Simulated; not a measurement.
# Fe3PO7 (Grattarolaite): the cost of one run

Computed with an electronic-structure code (DFT PBE+U (U_eff = 4 eV on Fe 3d), scalar-relativistic, plane waves, PAW, unless a step's input says otherwise).

**1. The system as given**

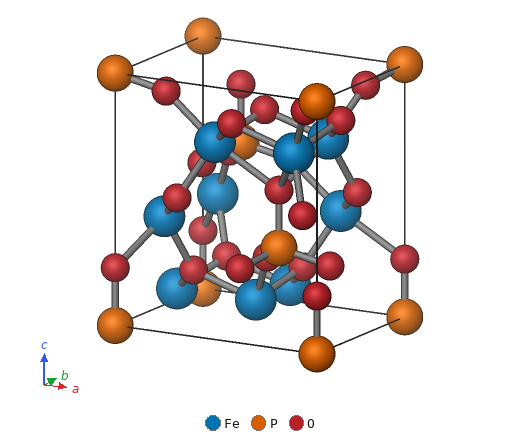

Start, viewed slightly off an axis; iron blue, phosphorus orange, oxygen red. Atoms on the faces are drawn again on the opposite ones. The cell drawn here is the conventional one.

As a file:

```
Fe P O
1.0
     4.00300    2.31113    2.28767
    -4.00300    2.31113    2.28767
     0.00000   -4.62227    2.28767
Fe P O
3 1 7
Direct
  0.53950 0.14850 0.53950
  0.53950 0.53950 0.14850
  0.14850 0.53950 0.53950
  0.00000 0.00000 0.00000
  0.22890 0.22890 0.22890
  0.38950 0.76680 0.38950
  0.38950 0.38950 0.76680
  0.76680 0.38950 0.38950
  0.83300 0.14400 0.83300
  0.83300 0.83300 0.14400
  0.14400 0.83300 0.83300
```

The moments start at Fe 5.00 μB.

**2. First run, at the start cell**

Input file input.yaml:

```yaml
crystal:
  lattice:
    - [4.003, 2.3111331276, 2.2876666667]
    - [-4.003, 2.3111331276, 2.2876666667]
    - [0.0, -4.6222662551, 2.2876666667]
  atoms:
    - { symbol: Fe, position: [0.5395, 0.1485, 0.5395], spin: 5.0 }
    - { symbol: Fe, position: [0.5395, 0.5395, 0.1485], spin: 5.0 }
    - { symbol: Fe, position: [0.1485, 0.5395, 0.5395], spin: 5.0 }
    - { symbol: P, position: [0.0, 0.0, 0.0] }
    - { symbol: O, position: [0.2289, 0.2289, 0.2289] }
    - { symbol: O, position: [0.3895, 0.7668, 0.3895] }
    - { symbol: O, position: [0.3895, 0.3895, 0.7668] }
    - { symbol: O, position: [0.7668, 0.3895, 0.3895] }
    - { symbol: O, position: [0.833, 0.144, 0.833] }
    - { symbol: O, position: [0.833, 0.833, 0.144] }
    - { symbol: O, position: [0.144, 0.833, 0.833] }
basis:
  ecutwfc: 420
  ecutrho_ratio: 4
kpoints:
  mp_grid: { grid: [3, 3, 3] }
hamiltonian:
  xc: pbe
  hubbard: { sites: [{ species: Fe, l: d, u_eff: 4.0 }] }
scf:
  occupations: { method: gaussian, width: 0.05 }
output:
  forces: true
  stress: true
  eigenvalues: true
  populations: true
  hubbard: { sites: [{ species: Fe, l: d }] }
magnetization:
  spin_polarized: true
```

The run is started by

```console
> dft run input.yaml --threads 8 --pin off --max-ram 22528MiB --backend cpu --events-out ev --progress --plain --runs-dir out
```

What time and memory should one allow on 8 threads of Arm Neoverse V1, shared host?

About 4 s, with a peak of 0.66 GiB.
